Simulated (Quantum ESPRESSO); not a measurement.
**CrClO: magnetism against biaxial strain**

Aim: follow moments and order energies of CrClO with biaxial strain.

Main program and level: Quantum ESPRESSO 7.5; PBE with U = 3.5 eV on Cr d (ortho-atomic projectors); plane waves with GBRV 1.5 PBE potentials, no spin-orbit coupling.

## Step 1: Starting point

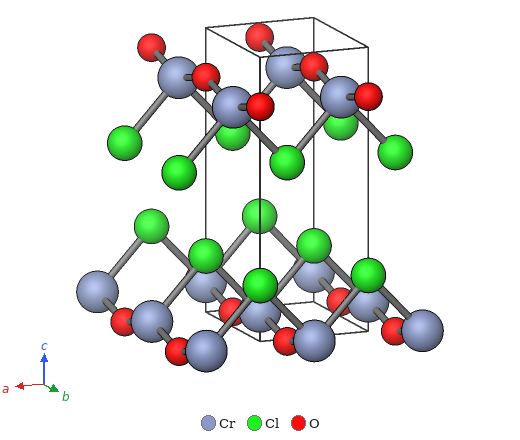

The starting structure, seen from a free direction (chromium light blue, chlorine green, oxygen red). 2×2×1 cells are drawn. Some periodic images of atoms are drawn too.

Structure file:

```cif
data_structure
_symmetry_space_group_name_H-M 'Pmmn:1'
_symmetry_Int_Tables_number 59
_cell_length_a 3.1901
_cell_length_b 3.8666
_cell_length_c 7.9525
_cell_angle_alpha 90.000
_cell_angle_beta 90.000
_cell_angle_gamma 90.000
_cell_volume 98.09
loop_
_atom_site_label
_atom_site_type_symbol
_atom_site_symmetry_multiplicity
_atom_site_Wyckoff_symbol
_atom_site_fract_x
_atom_site_fract_y
_atom_site_fract_z
_atom_site_occupancy
Cr1 Cr 2 a 0.00000 0.00000 0.10604 1
Cl1 Cl 2 b 0.00000 0.50000 0.68142 1
O1 O 2 b 0.50000 0.00000 0.94782 1
```

The cell comes from Materials Project 2023-11-01, a database of computed structures, and need not be the stable phase.

## Step 2: Biaxial 0.96, ferro ++

Lengths in the Cartesian xy plane scale by the factor; z is kept. Atoms keep their fractional places. Seeded atoms are those given a starting moment.

Input file pw.in:

```
&CONTROL
  calculation = 'scf'
  prefix = 'pwscf'
  outdir = './tmp'
  pseudo_dir = './pseudo'
  disk_io = 'nowf'
  tprnfor = .true.
  tstress = .true.
/
&SYSTEM
  ibrav = 0
  celldm(1) = 8
  nat = 6
  ntyp = 3
  ecutwfc = 40
  ecutrho = 280
  nbnd = 40
  occupations = 'smearing'
  smearing = 'fd'
  degauss = 0.00367493
  nspin = 2
  starting_magnetization(1) = 0.2143
  starting_magnetization(2) = 0
  starting_magnetization(3) = 0
/
&ELECTRONS
  conv_thr = 1.2d-08
  electron_maxstep = 150
  mixing_beta = 0.3
/
ATOMIC_SPECIES
Cr     51.9961 cr_pbe_v1.5.uspp.F.UPF
Cl     35.4500 cl_pbe_v1.4.uspp.F.UPF
O      15.9990 o_pbe_v1.2.uspp.F.UPF
CELL_PARAMETERS alat
   0.7234043086375    0.0000000000000    0.0000000000000
   0.0000000000000    0.8768088557862    0.0000000000000
   0.0000000000000    0.0000000000000    1.8784965310651
ATOMIC_POSITIONS crystal
Cr      0.0000000000    0.0000000000    0.1060403200
Cr      0.5000000000    0.5000000000    0.8939596800
Cl      0.0000000000    0.5000000000    0.6814219400
Cl      0.5000000000    0.0000000000    0.3185780600
O       0.5000000000    0.0000000000    0.9478179000
O       0.0000000000    0.5000000000    0.0521821000
K_POINTS automatic
6 6 6 0 0 0
HUBBARD {ortho-atomic}
U Cr-3d 3.5000
```

Run with:

```bash
> OMP_NUM_THREADS=1 mpirun -n 2 pw.x -nk 2 -in pw.in > pw.out
```

The log of the run:

```text
Program PWSCF v.7.5 starts

     Message from routine setup:
     using ibrav=0 with symmetry is DISCOURAGED, use correct ibrav instead

     K-points division:     npool     =       2
     Subspace diagonalization in iterative solution of the eigenvalue problem:

     bravais-lattice index     =            0
     lattice parameter (alat)  =       8.0000  a.u.
     unit-cell volume          =     610.0513 (a.u.)^3
     number of atoms/cell      =            6
     number of atomic types    =            3
     number of electrons       =        54.00
     number of Kohn-Sham states=           40
     kinetic-energy cutoff     =      40.0000  Ry
     charge density cutoff     =     280.0000  Ry
     scf convergence threshold =      1.2E-08
     mixing beta               =       0.3000
     number of iterations used =            8  plain     mixing
     Exchange-correlation= SLA  PW   PBE  PBE
                           (   1   4   3   4   0   0   0)
     Hubbard projectors: ortho-atomic
     Hubbard parameters of DFT+U (Dudarev formulation) in eV:
     U(Cr-3d) =  3.5000

     Internal variables: lda_plus_u =T, lda_plus_u_kind = 0

     Internal variables: orbital_resolved =F, hub_pot_fix =F, apply_U = F

     celldm(1)=   8.000000  celldm(2)=   0.000000  celldm(3)=   0.000000
     celldm(4)=   0.000000  celldm(5)=   0.000000  celldm(6)=   0.000000

     crystal axes: (cart. coord. in units of alat)
               a(1) = (   0.723404   0.000000   0.000000 )
               a(2) = (   0.000000   0.876809   0.000000 )
               a(3) = (   0.000000   0.000000   1.878497 )

     reciprocal axes: (cart. coord. in units 2 pi/alat)
               b(1) = (  1.382353  0.000000  0.000000 )
               b(2) = (  0.000000  1.140499  0.000000 )
               b(3) = (  0.000000  0.000000  0.532341 )

     PseudoPot. # 1 for Cr read from file:
     cr_pbe_v1.5.uspp.F.UPF
     Pseudo is Ultrasoft + core correction, Zval = 14.0

     PseudoPot. # 2 for Cl read from file:
     cl_pbe_v1.4.uspp.F.UPF
     Pseudo is Ultrasoft + core correction, Zval =  7.0

     PseudoPot. # 3 for O  read from file:
     o_pbe_v1.2.uspp.F.UPF
     Pseudo is Ultrasoft + core correction, Zval =  6.0

     atomic species   valence    mass     pseudopotential
     Cr               14.00    51.99610     Cr( 1.00)
     Cl                7.00    35.45000     Cl( 1.00)
     O                 6.00    15.99900     O ( 1.00)

     Starting magnetic structure
     atomic species   magnetization
     Cr              0.214
     Cl              0.000
     O               0.000

      8 Sym. Ops., with inversion, found ( 4 have fractional translation)

   Cartesian axes

     site n.     atom                  positions (alat units)
         1        Cr     tau(   1) = (   0.0000000   0.0000000   0.1991964  )
         2        Cr     tau(   2) = (   0.3617022   0.4384044   1.6793002  )
         3        Cl     tau(   3) = (   0.0000000   0.4384044   1.2800488  )
         4        Cl     tau(   4) = (   0.3617022   0.0000000   0.5984478  )
         5        O      tau(   5) = (   0.3617022   0.0000000   1.7804726  )
         6        O      tau(   6) = (   0.0000000   0.4384044   0.0980239  )

     number of k points=    64  Fermi-Dirac smearing, width (Ry)=  0.0037
                       cart. coord. in units 2pi/alat
        k(    1) = (   0.0000000   0.0000000   0.0000000), wk =   0.0046296
        k(    2) = (   0.0000000   0.0000000   0.0887234), wk =   0.0092593
        k(    3) = (   0.0000000   0.0000000   0.1774469), wk =   0.0092593
        k(    4) = (   0.0000000   0.0000000  -0.2661703), wk =   0.0046296
        k(    5) = (   0.0000000   0.1900832   0.0000000), wk =   0.0092593
        [... 59 further k-points ...]

     Dense  grid:    48307 G-vectors     FFT dimensions: (  32,  40,  81)

     Smooth grid:    20863 G-vectors     FFT dimensions: (  24,  30,  64)

     Check: negative core charge=   -0.000005
     Generating pointlists ...
     new r_m :   0.1856 (alat units)  1.4848 (a.u.) for type    1
     new r_m :   0.2222 (alat units)  1.7778 (a.u.) for type    2
     new r_m :   0.1856 (alat units)  1.4848 (a.u.) for type    3

     Initial potential from superposition of free atoms

     starting charge      52.0000, renormalised to      54.0000

     negative rho (up, down):  1.687E-02 1.642E-02

     STARTING HUBBARD OCCUPATIONS:

     =================== HUBBARD OCCUPATIONS ===================
     ------------------------ ATOM    1 ------------------------
     Tr[ns(  1)] (up, down, total) =   3.40000  0.00000  3.40000
     Atomic magnetic moment for atom   1 =   3.40000
     [... lines left out ...]
     ------------------------ ATOM    2 ------------------------
     Tr[ns(  2)] (up, down, total) =   3.40000  0.00000  3.40000
     Atomic magnetic moment for atom   2 =   3.40000
     [... lines left out ...]
     Number of occupied Hubbard levels =    6.8000

     Atomic wfc used for Hubbard projectors are orthogonalized

     Starting wfcs are   36 randomized atomic wfcs +    4 random wfcs

     Self-consistent Calculation

     iteration #  1     ecut=    40.00 Ry     beta= 0.30
     Davidson diagonalization with overlap
     ethr =  1.00E-02,  avg # of iterations =  6.0

     =================== HUBBARD OCCUPATIONS ===================
     ------------------------ ATOM    1 ------------------------
     Tr[ns(  1)] (up, down, total) =   3.49632  0.40830  3.90462
     Atomic magnetic moment for atom   1 =   3.08802
     [... lines left out ...]
     ------------------------ ATOM    2 ------------------------
     Tr[ns(  2)] (up, down, total) =   3.49632  0.40830  3.90462
     Atomic magnetic moment for atom   2 =   3.08802
     [... lines left out ...]
     Number of occupied Hubbard levels =    7.8092

     negative rho (up, down):  1.546E-02 1.785E-02

     total energy              =    -481.96752225 Ry
     estimated scf accuracy    <       1.49693119 Ry

     total magnetization       =     6.00 Bohr mag/cell
     absolute magnetization    =     6.49 Bohr mag/cell

     iteration #  2     ecut=    40.00 Ry     beta= 0.30
     Davidson diagonalization with overlap
     ethr =  2.77E-03,  avg # of iterations =  2.2

     negative rho (up, down):  1.472E-02 1.886E-02

     total energy              =    -482.23859284 Ry
     estimated scf accuracy    <       0.11759987 Ry

     total magnetization       =     6.00 Bohr mag/cell
     absolute magnetization    =     6.30 Bohr mag/cell

     [... further iterations left out ...]

     iteration # 11     ecut=    40.00 Ry     beta= 0.30
     Davidson diagonalization with overlap
     ethr =  5.07E-10,  avg # of iterations =  2.1

     negative rho (up, down):  1.429E-02 2.141E-02

     total energy              =    -482.27706613 Ry
     estimated scf accuracy    <       0.00000002 Ry

     total magnetization       =     6.00 Bohr mag/cell
     absolute magnetization    =     6.31 Bohr mag/cell

     iteration # 12     ecut=    40.00 Ry     beta= 0.30
     Davidson diagonalization with overlap
     ethr =  3.99E-11,  avg # of iterations =  2.3

     negative rho (up, down):  1.429E-02 2.141E-02

     Magnetic moment per site  (integrated on atomic sphere of radius R)
     atom   1 (R=0.186)  charge= 10.7068  magn=  2.4065
     atom   2 (R=0.186)  charge= 10.7068  magn=  2.4065
     atom   3 (R=0.222)  charge=  4.9615  magn= -0.0105
     atom   4 (R=0.222)  charge=  4.9615  magn= -0.0105
     atom   5 (R=0.186)  charge=  5.3856  magn= -0.0166
     atom   6 (R=0.186)  charge=  5.3856  magn= -0.0166

     End of self-consistent calculation

     =================== HUBBARD OCCUPATIONS ===================
     ------------------------ ATOM    1 ------------------------
     Tr[ns(  1)] (up, down, total) =   3.61363  0.60028  4.21391
     Atomic magnetic moment for atom   1 =   3.01335
     [... lines left out ...]
     ------------------------ ATOM    2 ------------------------
     Tr[ns(  2)] (up, down, total) =   3.61363  0.60028  4.21391
     Atomic magnetic moment for atom   2 =   3.01335
     [... lines left out ...]
     Number of occupied Hubbard levels =    8.4278

     Number of k-points >= 100: set verbosity='high' to print the bands.

     the Fermi energy is     8.2939 ev

!    total energy              =    -482.27706679 Ry
     estimated scf accuracy    <          3.4E-09 Ry
     smearing contrib. (-TS)   =      -0.00000000 Ry
     internal energy E=F+TS    =    -482.27706679 Ry

     The total energy is F=E-TS. E is the sum of the following terms:
     one-electron contribution =    -504.04125165 Ry
     hartree contribution      =     272.65991852 Ry
     xc contribution           =     -78.99124116 Ry
     ewald contribution        =    -172.15704130 Ry
     Hubbard energy            =       0.25254881 Ry

     total magnetization       =     6.00 Bohr mag/cell
     absolute magnetization    =     6.31 Bohr mag/cell

     convergence has been achieved in  12 iterations

     negative rho (up, down):  1.429E-02 2.141E-02

     Forces acting on atoms (cartesian axes, Ry/au):

     atom    1 type  1   force =     0.00000000    0.00000000    0.03032369
     atom    2 type  1   force =     0.00000000    0.00000000   -0.03032369
     atom    3 type  2   force =     0.00000000    0.00000000   -0.03200072
     atom    4 type  2   force =     0.00000000    0.00000000    0.03200072
     atom    5 type  3   force =     0.00000000    0.00000000   -0.01715683
     atom    6 type  3   force =     0.00000000    0.00000000    0.01715683

     Total force =     0.066902     Total SCF correction =     0.000150

     Computing stress (Cartesian axis) and pressure

     negative rho (up, down):  1.429E-02 2.141E-02
          total   stress  (Ry/bohr**3)                   (kbar)     P=      174.28
   0.00125778   0.00000000   0.00000000          185.03        0.00        0.00
   0.00000000   0.00149738   0.00000000            0.00      220.27        0.00
   0.00000000   0.00000000   0.00079901            0.00        0.00      117.54

=------------------------------------------------------------------------------=
   JOB DONE.
=------------------------------------------------------------------------------=
```

Run time: 64 s. Hardware: 2 MPI ranks of AMD EPYC 9R45, shared host; peak memory 0.58 GiB; 2.1 min of CPU time.

Spin moment in the atom's sphere by atom:

```
atom  spin moment in the atom's sphere (μB)
 Cr1                                   2.41
 Cr2                                   2.41
 Cl3                                  -0.01
 Cl4                                  -0.01
  O5                                  -0.02
  O6                                  -0.02
```

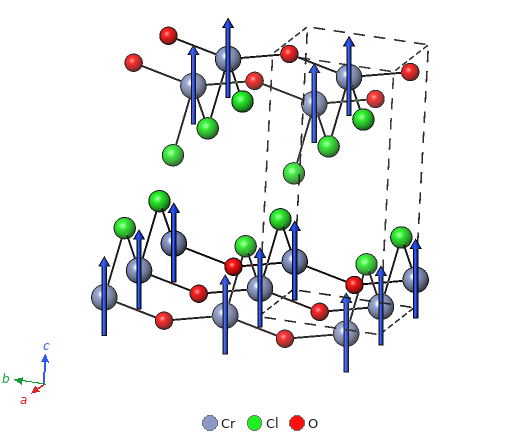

Spin moment in the atom's sphere as arrows, the longest 2.41 μB. Up and down stand for the sign. Arrows give size and sign along the axis of quantisation, drawn up and down the page. 2×2×1 cells are drawn. Some periodic images of atoms are drawn too.

Numbers from this step:

```yaml
smearing_term_ts: 1.41e-10 eV
pressure: 17.43 GPa
magnetization: 6 μB
absolute_magnetization: 6.306 μB
final_state: ferromagnetic
```

## Step 3: Biaxial 0.96, antiferro +-

pw.in: that of step 2 with these lines changed.

```diff
@@ -13,6 +13,6 @@
   nat = 6
-  ntyp = 3
+  ntyp = 4
   ecutwfc = 40
   ecutrho = 280
-  nbnd = 40
+  nbnd = 37
   occupations = 'smearing'
@@ -22,4 +22,5 @@
   starting_magnetization(1) = 0.2143
-  starting_magnetization(2) = 0
+  starting_magnetization(2) = -0.2143
   starting_magnetization(3) = 0
+  starting_magnetization(4) = 0
 /
@@ -31,3 +32,4 @@
 ATOMIC_SPECIES
-Cr     51.9961 cr_pbe_v1.5.uspp.F.UPF
+Cr1    51.9961 cr_pbe_v1.5.uspp.F.UPF
+Cr2    51.9961 cr_pbe_v1.5.uspp.F.UPF
 Cl     35.4500 cl_pbe_v1.4.uspp.F.UPF
@@ -39,4 +41,4 @@
 ATOMIC_POSITIONS crystal
-Cr      0.0000000000    0.0000000000    0.1060403200
-Cr      0.5000000000    0.5000000000    0.8939596800
+Cr1     0.0000000000    0.0000000000    0.1060403200
+Cr2     0.5000000000    0.5000000000    0.8939596800
 Cl      0.0000000000    0.5000000000    0.6814219400
@@ -48,2 +50,3 @@
 HUBBARD {ortho-atomic}
-U Cr-3d 3.5000
+U Cr1-3d 3.5000
+U Cr2-3d 3.5000
```

The log of the run:

```text
     [... lines left out ...]
Program PWSCF v.7.5 starts
     [... lines left out ...]
     number of atoms/cell      =            6
     [... lines left out ...]
     number of electrons       =        54.00
     number of Kohn-Sham states=           37
     kinetic-energy cutoff     =      40.0000  Ry
     charge density cutoff     =     280.0000  Ry
     scf convergence threshold =      1.2E-08
     [... lines left out ...]
      4 Sym. Ops. (no inversion) found
     [... lines left out ...]
     number of k points=    64  Fermi-Dirac smearing, width (Ry)=  0.0037
     [... lines left out ...]
     iteration # 12     ecut=    40.00 Ry     beta= 0.30
     [... lines left out ...]
     Magnetic moment per site  (integrated on atomic sphere of radius R)
     atom   1 (R=0.186)  charge= 10.7046  magn=  2.3776
     atom   2 (R=0.186)  charge= 10.7046  magn= -2.3776
     atom   3 (R=0.222)  charge=  4.9608  magn=  0.0126
     atom   4 (R=0.222)  charge=  4.9608  magn= -0.0126
     atom   5 (R=0.186)  charge=  5.3878  magn= -0.0172
     atom   6 (R=0.186)  charge=  5.3878  magn=  0.0172
     [... lines left out ...]
     Tr[ns(  1)] (up, down, total) =   3.59641  0.61580  4.21222
     [... lines left out ...]
     Tr[ns(  2)] (up, down, total) =   0.61580  3.59641  4.21220
     [... lines left out ...]
     the Fermi energy is     8.0160 ev
!    total energy              =    -482.27470475 Ry
     estimated scf accuracy    <          7.9E-09 Ry
     smearing contrib. (-TS)   =      -0.00000000 Ry
     [... lines left out ...]
     total magnetization       =     0.00 Bohr mag/cell
     absolute magnetization    =     6.29 Bohr mag/cell
     convergence has been achieved in  12 iterations
     [... lines left out ...]
     Total force =     0.061686     Total SCF correction =     0.000092
     [... lines left out ...]
          total   stress  (Ry/bohr**3)                   (kbar)     P=      173.53
     [... lines left out ...]
```

Elapsed: 61 s, on 2 MPI ranks; peak memory 0.56 GiB.

Spin moment in the atom's sphere by atom:

```
atom  spin moment in the atom's sphere (μB)
 Cr1                                   2.38
 Cr2                                  -2.38
 Cl3                                   0.01
 Cl4                                  -0.01
  O5                                  -0.02
  O6                                   0.02
```

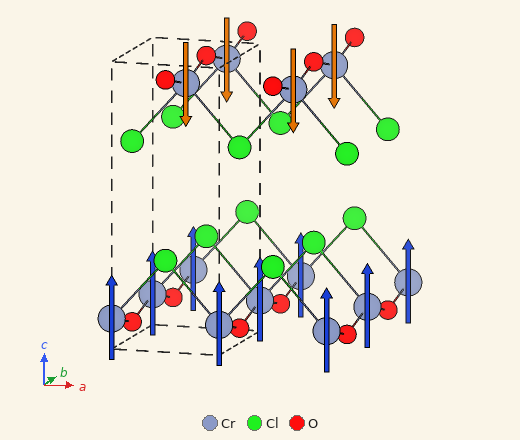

Spin moment in the atom's sphere as arrows, the longest 2.38 μB. Up and down stand for the sign. Arrows give size and sign along the axis of quantisation, drawn up and down the page. The two directions have two colours. 2×2×1 cells are drawn. Some periodic images of atoms are drawn too.

Numbers from this step:

- smearing term TS: 1.01e-10 eV
- pressure: 17.35 GPa
- magnetization: 0 μB
- absolute magnetization: 6.292 μB
- final state: antiferromagnetic

## Step 4: Biaxial 0.96, no spin polarisation

pw.in: that of step 3 with these lines changed.

```diff
@@ -13,3 +13,3 @@
   nat = 6
-  ntyp = 4
+  ntyp = 3
   ecutwfc = 40
@@ -20,7 +20,2 @@
   degauss = 0.00367493
-  nspin = 2
-  starting_magnetization(1) = 0.2143
-  starting_magnetization(2) = -0.2143
-  starting_magnetization(3) = 0
-  starting_magnetization(4) = 0
 /
@@ -32,4 +27,3 @@
 ATOMIC_SPECIES
-Cr1    51.9961 cr_pbe_v1.5.uspp.F.UPF
-Cr2    51.9961 cr_pbe_v1.5.uspp.F.UPF
+Cr     51.9961 cr_pbe_v1.5.uspp.F.UPF
 Cl     35.4500 cl_pbe_v1.4.uspp.F.UPF
@@ -41,4 +35,4 @@
 ATOMIC_POSITIONS crystal
-Cr1     0.0000000000    0.0000000000    0.1060403200
-Cr2     0.5000000000    0.5000000000    0.8939596800
+Cr      0.0000000000    0.0000000000    0.1060403200
+Cr      0.5000000000    0.5000000000    0.8939596800
 Cl      0.0000000000    0.5000000000    0.6814219400
@@ -50,3 +44,2 @@
 HUBBARD {ortho-atomic}
-U Cr1-3d 3.5000
-U Cr2-3d 3.5000
+U Cr-3d 3.5000
```

The log of the run:

```text
     [... lines left out ...]
Program PWSCF v.7.5 starts
     [... lines left out ...]
     number of atoms/cell      =            6
     [... lines left out ...]
     number of electrons       =        54.00
     number of Kohn-Sham states=           37
     kinetic-energy cutoff     =      40.0000  Ry
     charge density cutoff     =     280.0000  Ry
     scf convergence threshold =      1.2E-08
     [... lines left out ...]
      8 Sym. Ops., with inversion, found ( 4 have fractional translation)
     [... lines left out ...]
     number of k points=    64  Fermi-Dirac smearing, width (Ry)=  0.0037
     [... lines left out ...]
     iteration # 14     ecut=    40.00 Ry     beta= 0.30
     [... lines left out ...]
     Tr[ns(  1)] =   4.31887
     [... lines left out ...]
     Tr[ns(  2)] =   4.31887
     [... lines left out ...]
     the Fermi energy is     7.9099 ev
!    total energy              =    -481.85760838 Ry
     estimated scf accuracy    <          9.3E-09 Ry
     smearing contrib. (-TS)   =      -0.00293518 Ry
     [... lines left out ...]
     convergence has been achieved in  14 iterations
     [... lines left out ...]
     Total force =     0.107644     Total SCF correction =     0.000462
     [... lines left out ...]
          total   stress  (Ry/bohr**3)                   (kbar)     P=      114.08
     [... lines left out ...]
```

Elapsed: 34 s, on 2 MPI ranks; peak memory 0.37 GiB.

Numbers from this step:

- smearing term TS: 0.03994 eV
- pressure: 11.41 GPa
- final state: non-magnetic (no spin polarisation)

(Continued in part 2 of 2.)

[Logs and program files are shortened in this print: banners, set-up blocks, solver, clock and traceback lines can be left out without a mark of their own.]

[Logs are printed without paths, hosts, clocks, repeated set-up lines and the standing remarks that a program may print on its own settings, such as how far it seeks lower states.]

[Hosts, paths, dates, database ids (printed as entryN), source tags and the programs' standing remarks are cut or masked in the printed files.]

[Where a cell is said to come from a database of computed structures, the database is the Materials Project.]
